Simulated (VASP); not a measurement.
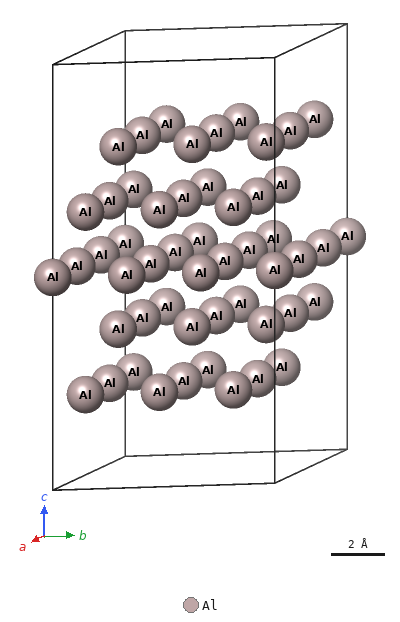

*The structure as given in the input (spheres-only view of the 3 × 3 repeat of the cell, with the vacuum cut short, seen slightly off an axis).*

## Run report: Al, single-point calculation

System: Al (slab, 5 atoms in the cell).
Method: Kohn-Sham DFT of a periodic cell, LDA, VASP PAW LDA potentials, recommended, no spin polarisation (VASP 6.6.1).

The structure derives from an entry of the Crystallography Open Database. It belongs to a series of runs on one base structure; here: scf = ALGO=Fast IMIX=4 AMIX=0.8 BMIX=1.0 MAXMIX=-45 NELMDL=-5 EDIFF=1e-06 NELM=80 empty=6; the (1 1 1) slab of Al, cut from the database cell, not relaxed.

INCAR:
```
PREC = Accurate
ENCUT = 520
EDIFF = 1E-6
ISMEAR = 0
SIGMA = 0.05
LREAL = False
LASPH = True
NELM = 80
ALGO = Fast
ISIF = 2
LWAVE = False
LCHARG = False
LDIPOL = True
IDIPOL = 3
DIPOL = 0.5 0.5 0.500
GGA = CA
NBANDS = 14
IMIX = 4
AMIX = 0.8
BMIX = 1.0
MAXMIX = -45
NELMDL = -5
```

KPOINTS:
```
regular mesh
0
Gamma
  7 7 1
```

POSCAR:
```
Al
1.0
    2.8623399660      0.0000000000      0.0000000000
   -1.4311699830      2.4788591248      0.0000000000
    0.0000000000      0.0000000000     24.3483631827
Al
5
Direct
    0.6666666667      0.3333333333      0.3080289194
    0.3333333333      0.6666666667      0.4040144597
    0.0000000000      0.0000000000      0.5000000000
    0.6666666667      0.3333333333      0.5959855403
    0.3333333333      0.6666666667      0.6919710806
```

Launch command:
```bash
cat potpaw_LDA.64/Al/POTCAR > POTCAR
mpirun -np 1 vasp_std > vasp.out
```

OSZICAR:
```
N       E                     dE             d eps       ncg     rms          rms(c)
DAV:   1     0.284914922809E+02    0.28491E+02   -0.46486E+03   224   0.754E+02
DAV:   2    -0.184191021701E+02   -0.46911E+02   -0.43323E+02   306   0.112E+02
DAV:   3    -0.206979434197E+02   -0.22788E+01   -0.21652E+01   304   0.243E+01
DAV:   4    -0.207713686550E+02   -0.73425E-01   -0.73337E-01   330   0.532E+00
DAV:   5    -0.207731092631E+02   -0.17406E-02   -0.17406E-02   342   0.836E-01    0.332E+00
RMM:   6    -0.205009415003E+02    0.27217E+00   -0.30621E+00   263   0.402E+00    0.188E+00
RMM:   7    -0.201389736554E+02    0.36197E+00   -0.63989E-01   251   0.238E+00    0.868E-01
RMM:   8    -0.200421859021E+02    0.96788E-01   -0.11087E-01   262   0.122E+00    0.305E-01
RMM:   9    -0.200273705978E+02    0.14815E-01   -0.19836E-02   283   0.579E-01    0.114E-01
RMM:  10    -0.200240816386E+02    0.32890E-02   -0.48872E-03   307   0.312E-01    0.711E-02
RMM:  11    -0.200219177533E+02    0.21639E-02   -0.19647E-03   289   0.192E-01    0.321E-02
RMM:  12    -0.200209865882E+02    0.93117E-03   -0.14443E-03   299   0.134E-01    0.234E-02
RMM:  13    -0.200209409263E+02    0.45662E-04   -0.68402E-04   295   0.926E-02    0.150E-02
RMM:  14    -0.200216407410E+02   -0.69981E-03   -0.25560E-04   306   0.618E-02    0.829E-03
RMM:  15    -0.200221697468E+02   -0.52901E-03   -0.18106E-04   291   0.422E-02    0.630E-03
RMM:  16    -0.200222699218E+02   -0.10017E-03   -0.47612E-05   280   0.269E-02    0.466E-03
RMM:  17    -0.200222702455E+02   -0.32375E-06   -0.73691E-06   265   0.137E-02
   1 F= -.20022270E+02 E0= -.20018436E+02  d E =-.766774E-02
```

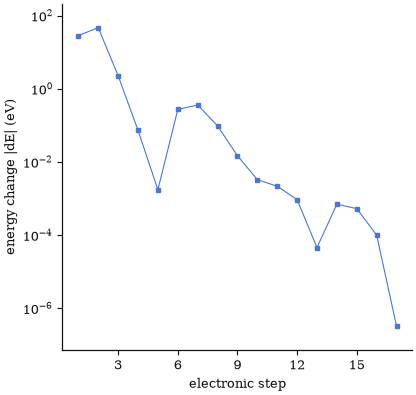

*Convergence of the self-consistent field: energy change |dE| against the electronic step.*

It takes 17 electronic steps. The density is held fixed in the first few steps, and dE rises again when its update begins.

Parts of OUTCAR:
```
PREC = Accurate
   ENCUT = 520
   EDIFF = 1E-6
   ISMEAR = 0
   LREAL = False
   LASPH = True
   NELM = 80
   ISIF = 2
   GGA = CA
   IMIX = 4
   AMIX = 0.8
   NELMDL = -5

 Found      8 irreducible k-points:

 Following reciprocal coordinates:
            Coordinates               Weight
  0.000000  0.000000  0.000000      1.000000
  0.142857 -0.000000  0.000000      6.000000
  0.285714 -0.000000  0.000000      6.000000
  0.428571 -0.000000  0.000000      6.000000
  0.142857  0.142857  0.000000      6.000000
  0.285714  0.142857  0.000000     12.000000
   k-points           NKPTS =      8   k-points in BZ     NKDIM =      8   number of bands    NBANDS=     14
   number of dos      NEDOS =    301   number of ions     NIONS =      5
   total plane-waves  NPLWV = 110592
   dimension x,y,z NGX =    24 NGY =   24 NGZ =  192
   dimension x,y,z NGXF=    48 NGYF=   48 NGZF=  384
   ions per type =               5
   NGX,Y,Z   is equivalent  to a cutoff of  13.94, 13.94, 13.11 a.u.
   NGXF,Y,Z  is equivalent  to a cutoff of  27.88, 27.88, 26.22 a.u.
 SYSTEM =  unknown system
   PREC   = accura    normal or accurate (medium, high low for compatibility)
   ISTART =      0    job   : 0-new  1-cont  2-samecut
   ICHARG =      2    charge: 1-file 2-atom 10-const
   ISPIN  =      1    spin polarized calculation?
   LNONCOLLINEAR =      F non collinear calculations
   LSORBIT =      F    spin-orbit coupling
   LASPH  =      T    aspherical Exc in radial PAW
   ENCUT  =  520.0 eV  38.22 Ry    6.18 a.u.   5.32  5.32 45.27*2*pi/ulx,y,z
   NELM   =     80;   NELMIN=  2; NELMDL= -5     # of ELM steps
   EDIFF  = 0.1E-05   stopping-criterion for ELM
   LREAL  =      F    real-space projection
   EDIFFG = 0.1E-04   stopping-criterion for IOM
   NSW    =      0    number of steps for IOM
   IBRION =     -1    ionic relax: 0-MD 1-quasi-New 2-CG
   NFREE  =      0    steps in history (QN), initial steepest desc. (CG)
   ISIF   =      2    stress and relaxation
   ISYM   =      2    0-nonsym 1-usesym 2-fastsym
   POTIM  = 0.5000    time-step for ionic-motion
   TEBEG  =    0.0;   TEEND  =   0.0 temperature during run
   PSTRESS=    0.0 pullay stress
   NELECT =      15.0000    total number of electrons
   NUPDOWN=      -1.0000    fix difference up-down
   EMIN   =  10.00;   EMAX   =-10.00  energy-range for DOS
   EFERMI =   0.00;   METHOD = LEGACY
   ISMEAR =     0;   SIGMA  =   0.05  broadening in eV -4-tet -1-fermi 0-gaus
   EFERMI_NEDOS =   21; number of points for ismear=-14 and -15
   IALGO  =     68    algorithm
   IMIX   =      4    mixing-type and parameters
     AMIX     =   0.80;   BMIX     =  1.00
     AMIX_MAG =   3.20;   BMIX_MAG =  1.00
  volume/ion in A,a.u.               =      34.55       233.17
  Fermi-wavevector in a.u.,A,eV,Ry     =   0.724921  1.369903  7.150013  0.525511
  Thomas-Fermi vector in A             =   1.815513
   LORBIT       =      0    0 simple, 1 ext, 2 COOP (PROOUT), +10 PAW based schemes
   GGA     = CA    functional components
   LHFCALC =     F    Hartree Fock is set to
   AEXX    =    0.0000 exact exchange contribution
   IVDW    =     0    specifies the selected vdW correction
   LEPSILON=     F    determine dielectric tensor
   LRPA    =     F    only Hartree local field effects (RPA)
 non-spin polarized calculation
 RMM-DIIS sequential band-by-band and
 Gauss-broadening in eV      SIGMA  =   0.05
  energy-cutoff  :      520.00
  volume of cell :      172.76
 maximum number of plane-waves:      4687
 NGX is ok and might be reduce to    24
   NGX = 11   NGY = 11   NGZ = 91

 number of electron      15.0000000 magnetization

 dipolmoment           0.000000      0.000000     -0.000000 electrons x Angstroem

 Free energy of the ion-electron system (eV)
  ---------------------------------------------------
  ext. energy  EPLUGINS =         0.00000000
  ---------------------------------------------------
  free energy    TOTEN  =       -20.02227025 eV

  energy without entropy =      -20.01460251  energy(sigma->0) =      -20.01843638

 E-fermi :   1.6239     XC(G=0):  -5.7377     alpha+bet : -7.0683

 val. band max:        1.6220500378   @ k =   0.2857   0.1429   0.0000
 cond. band min:       1.6851961952   @ k =   0.4286  -0.0000   0.0000
 fundamental gap:      0.0631461574
 Fermi energy:         1.6239047225

 k-point     1 :       0.0000    0.0000    0.0000
  band No.  band energies     occupation
      1      -9.1974      2.00000
      2      -8.4825      2.00000
      3      -7.3867      2.00000
      4      -5.8912      2.00000
      5      -4.0039      2.00000
      6      -1.9278      2.00000
      7       0.4465      2.00000
      8       2.7727      0.00000
      9       4.5757      0.00000
     10       5.6659      0.00000
     11       5.9448      0.00000
     12       7.6511      0.00000
     13       7.7429      0.00000
     14      10.3718      0.00000

 k-point     2 :       0.1429   -0.0000    0.0000
  band No.  band energies     occupation
      1      -8.7084      2.00000
      2      -7.9953      2.00000
      3      -6.9025      2.00000
      4      -5.4104      2.00000
      5      -3.5237      2.00000
      6      -1.4695      2.00000
      7       0.9030      2.00000
      8       3.2200      0.00000
      9       5.0303      0.00000
     10       6.1291      0.00000
     11       6.4126      0.00000
     12       7.6277      0.00000
     13       7.9898      0.00000
     14       9.1711      0.00000

 k-point     3 :       0.2857   -0.0000    0.0000
  band No.  band energies     occupation
      1      -7.2516      2.00000
      2      -6.5444      2.00000
      3      -5.4606      2.00000
      4      -3.9806      2.00000
      5      -2.1046      2.00000
      6      -0.1091      2.00000
      7       2.0545      0.00000
      8       2.7500      0.00000
      9       3.3841      0.00000
     10       4.2724      0.00000
     11       4.7651      0.00000
     12       5.7434      0.00000
     13       6.5152      0.00000
     14       7.4417      0.00000

 k-point     4 :       0.4286   -0.0000    0.0000
  band No.  band energies     occupation
      1      -4.8574      2.00000
      2      -4.1615      2.00000
      3      -3.0994      2.00000
      4      -1.7071      2.00000
      5      -1.5623      2.00000
      6      -0.9256      2.00000
      7       0.0750      2.00000
      8       0.5425      2.00000
      9       1.6852      0.08299
     10       2.2333      0.00000
     11       3.5002      0.00000
     12       4.6145      0.00000
     13       5.3999      0.00000
     14       7.3890      0.00000

 k-point     5 :       0.1429    0.1429    0.0000
  band No.  band energies     occupation
      1      -7.7355      2.00000
      2      -7.0263      2.00000
      3      -5.9394      2.00000
      4      -4.4549      2.00000
      5      -2.5730      2.00000
      6      -0.5572      2.00000
      7       1.7886      0.00000
      8       3.9838      0.00000
      9       5.1968      0.00000
     10       5.5169      0.00000
     11       5.9031      0.00000
     12       6.0031      0.00000
     13       6.8376      0.00000
     14       7.1342      0.00000

 k-point     6 :       0.2857    0.1429    0.0000
  band No.  band energies     occupation
      1      -5.8099      2.00000
      2      -5.1089      2.00000
      3      -4.0357      2.00000
      4      -2.5736      2.00000
      5      -0.7479      2.00000
      6       0.6626      2.00000
      7       1.2156      2.00000
      8       1.6221      1.04184
      9       2.5198      0.00000
     10       3.4547      0.00000
     11       3.8856      0.00000
     12       4.1250      0.00000
     13       4.7153      0.00000
     14       5.5896      0.00000

 [... further k-points ...]

------------------------ aborting loop because EDIFF is reached ----------------------------------------

 vacuum level on the upper side and lower side of the slab       (xc-potential included)        -0.009        -0.009

  FORCE on cell =-STRESS in cart. coord.  units (eV):
  Direction    XX          YY          ZZ          XY          YZ          ZX
  --------------------------------------------------------------------------------------
  -------------------------------------------------------------------------------------
  Total       -2.0378433     -2.0378433     -3.5836603      0.0000000      0.0000000      0.0000000
  in kB      -18.8989878    -18.8989878    -33.2349163      0.0000000      0.0000000      0.0000000
  external PRESSURE =     -23.6776306 kB  Pullay stress =       0.0000000 kB

 VOLUME and BASIS-vectors are now :
 -----------------------------------------------------------------------------
  energy-cutoff  :      520.00
  volume of cell :      172.76
      direct lattice vectors                 reciprocal lattice vectors
     2.862339966  0.000000000  0.000000000     0.349364510  0.201705694  0.000000000
    -1.431169983  2.478859125  0.000000000     0.000000000  0.403411388  0.000000000
     0.000000000  0.000000000 24.348363183     0.000000000  0.000000000  0.041070523

 POSITION                                       TOTAL-FORCE (eV/Angst)
 -----------------------------------------------------------------------------------
      1.43117      0.82629      7.50000         0.000000     -0.000000      0.392490
     -0.00000      1.65257      9.83709         0.000000     -0.000000     -0.018393
      0.00000      0.00000     12.17418         0.000000      0.000000     -0.000000
      1.43117      0.82629     14.51127        -0.000000      0.000000      0.018393
     -0.00000      1.65257     16.84836        -0.000000      0.000000     -0.392490
 -----------------------------------------------------------------------------------
    total drift:                               -0.000000     -0.000000     -0.000000

  FREE ENERGIE OF THE ION-ELECTRON SYSTEM (eV)
  ---------------------------------------------------
  free  energy   TOTEN  =       -20.0222702455 eV

  energy  without entropy=      -20.0146025077  energy(sigma->0) =      -20.01843638

 vacuum level on the upper side and lower side of the slab         5.734         5.734
```

CONTCAR:
```
Al
   1.00000000000000
     2.8623399660000000    0.0000000000000000    0.0000000000000000
    -1.4311699830000000    2.4788591248000000    0.0000000000000000
     0.0000000000000000    0.0000000000000000   24.3483631827000018
  Al
     5
Direct
     0.6666666667000030    0.3333333332999970    0.3080289194000017
     0.3333333332999970    0.6666666667000030    0.4040144597000008
     0.0000000000000000    0.0000000000000000    0.5000000000000000
     0.6666666667000030    0.3333333332999970    0.5959855402999992
     0.3333333332999970    0.6666666667000030    0.6919710805999983

  0.00000000E+00  0.00000000E+00  0.00000000E+00
  0.00000000E+00  0.00000000E+00  0.00000000E+00
  0.00000000E+00  0.00000000E+00  0.00000000E+00
  0.00000000E+00  0.00000000E+00  0.00000000E+00
  0.00000000E+00  0.00000000E+00  0.00000000E+00
```

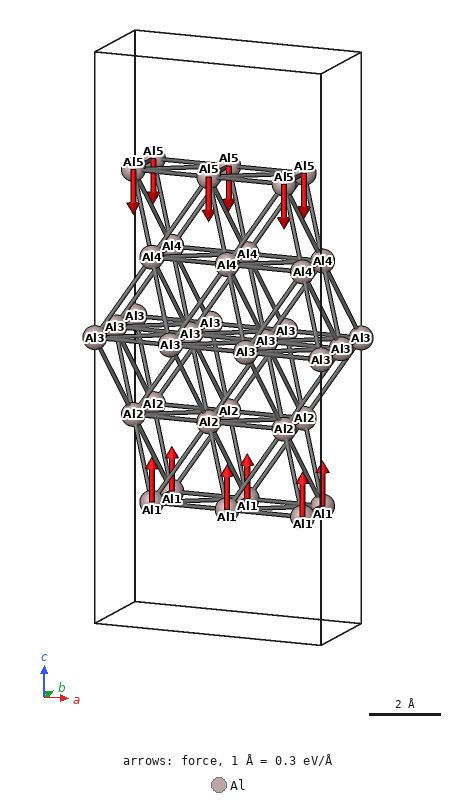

*Forces on the atoms as red arrows (ball-and-stick view of the 3 × 2 repeat of the cell, with the vacuum cut short, seen slightly off an axis; atoms are numbered from 1 in the order of the input); the smallest are left out.*

The largest act on Al1, Al5 (0.39 eV/Å). The geometry is not a stationary point of this energy.

Summary:

```json
{"quantity": "outcome", "value": "converged"}
{"quantity": "electrons treated", "value": "15"}
{"quantity": "free energy", "value": "−20.0223 eV"}
{"quantity": "Fermi energy", "value": "1.624 eV"}
{"quantity": "gap on the k-point mesh", "value": "none (metallic)"}
{"quantity": "largest force (length of the vector)", "value": "0.392 eV/Å"}
{"quantity": "hardware", "value": "1 thread of Intel Xeon (Granite Rapids), 64 GiB of memory available, shared host"}
{"quantity": "wall time", "value": "13 s"}
{"quantity": "peak memory", "value": "0.22 GiB"}
```
